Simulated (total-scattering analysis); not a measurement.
# Rock-salt KF from 100 to 960 K: peaks of G(r) and thermal motion

512 atoms of rock-salt KF were heated step by step at zero pressure. The method: classical molecular dynamics, Lennard-Jones and Coulomb ion parameters for SPC/E (Joung and Cheatham, J. Phys. Chem. B 112, 9020 (2008)), full charges. On the left stands the X-ray G(r) at three temperatures, each an average over 5.2 ps, on the right the mean square displacement along one direction. The run at 1650 K is left out, neither a sound crystal nor a full liquid.

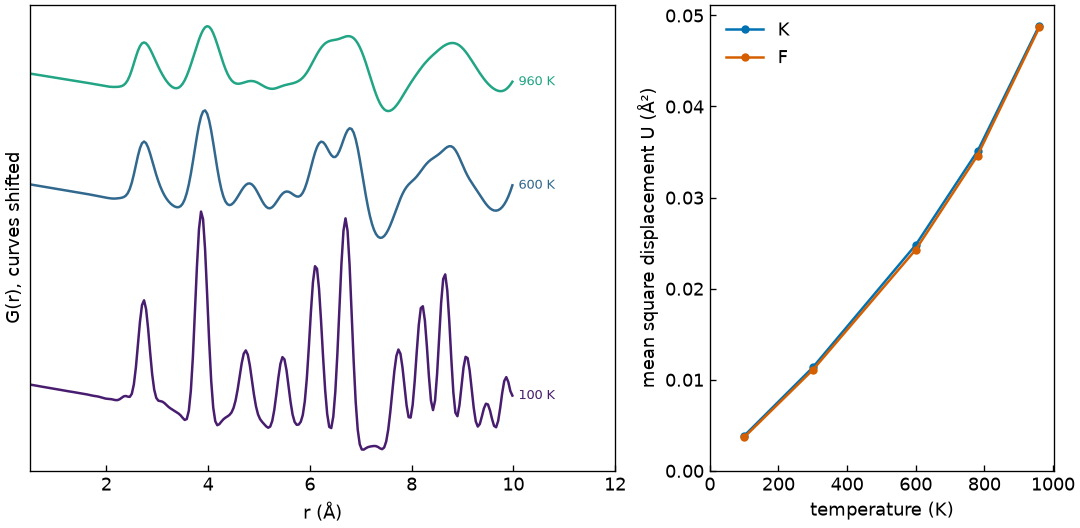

The peaks of G(r) are the distances between atoms; small ripples between them can come from the limited range of Q. Heating makes them wider and lower, since every atom swings further: U of K grows from 0.011 Å² at 300 K to 0.049 Å² at 960 K. Over that range T rises 3.2-fold and U between 4.3-fold (K) and 4.4-fold (F), more than in proportion, since the vibrations aren't quite harmonic. The motion is classical, so U goes to zero with the temperature; real atoms keep their zero-point motion. None of the runs shown melted in its few picoseconds. A small perfect crystal without a surface can be heated well beyond its melting point before it melts.

Values given without a source come from calculations.

Cost of the run (LAMMPS, dynamics of 58017 steps in all, KF, 512 atoms): 81 s of wall time on 1 thread of Arm Neoverse V2, shared host.
